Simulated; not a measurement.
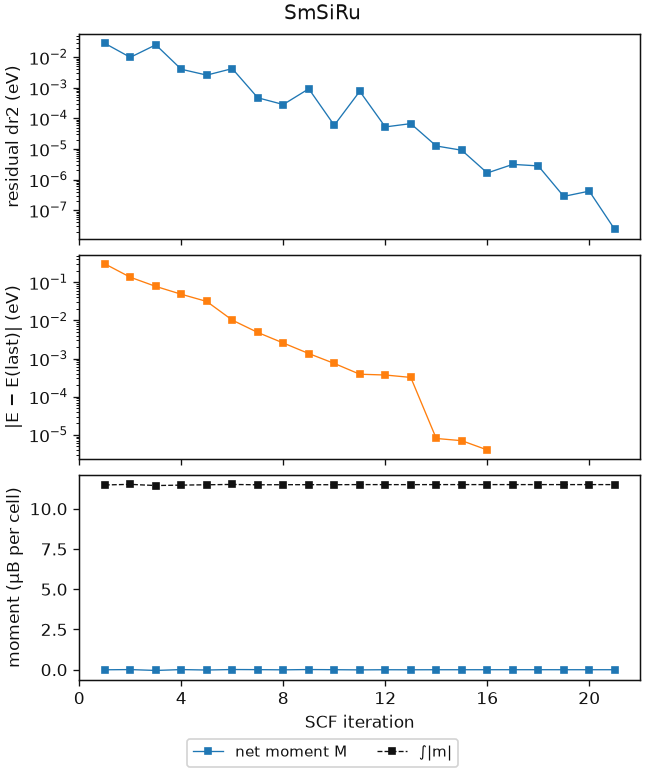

The plot shows the SCF iterations of a calculation: density residual dr2, distance of the Harris–Foulkes energy from its last value, magnetic moments. The run starts from the density of an earlier run. Energy differences below 3 × 10⁻⁶ eV aren't drawn. dr2 is the charge part; the magnetisation has a residual of its own.

System: SmSiRu (P4/nmm, 6 atoms in the cell).
Method: DFT, PAW plane waves, r2SCAN; cutoff 500 eV, 6×6×4 k-mesh, Gaussian smearing of 0.1839 eV, collinear spins.

### Did the calculation converge?

Converged, in 21 iterations. The residual falls unevenly and jumps up by a factor of two or more 3 times on the way down. The program keeps the magnetisation out of the quasi-Newton mixer until iteration 10 and then restarts the mixer with it. From the first spectrum the program read the system as a metal and chose the Kerker preconditioner. The state reached needn't be the lowest one.

### What happens to the magnetisation?

The net moment stays near 0.00 μB per cell. ∫|m| ends at 11.5 μB, so the local moments cancel.

Run time: the run behind this (6 atoms in its input) took 3.8 min of wall time on one thread (processor not recorded). The program was a development build.
